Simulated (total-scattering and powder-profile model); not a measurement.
# Cu₃As: the same powder, randomly packed and textured

Cu₃As in the cubic space group Pm3̄m; a = 3.703 Å (computed by DFT). The lines were simulated for Cu Kα₁ and Kα₂ radiation, once for crystallites that point in all directions alike and once for a sample with a preferred orientation. Lines that stand closer than their width are drawn as one, and each pattern is scaled to its own strongest.

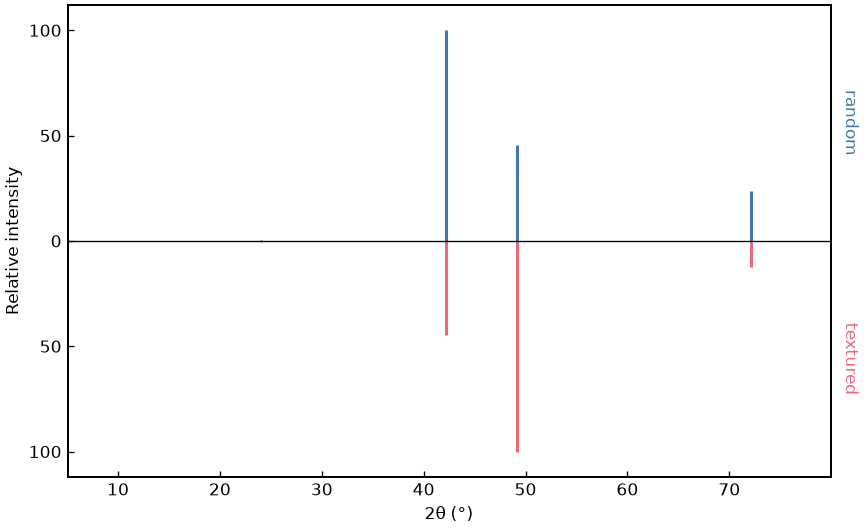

The clearest sign is the peak at 42.2°, (111): 100 % of the strongest in the random powder, 45 % in the textured one. The texture follows the March–Dollase function with parameter 0.5, under 1: crystallites lie mostly with (001) planes parallel to the sample's surface, as plates do, and reflections of planes near to them gain. The run says nothing on whether this crystal structure is the stable one.
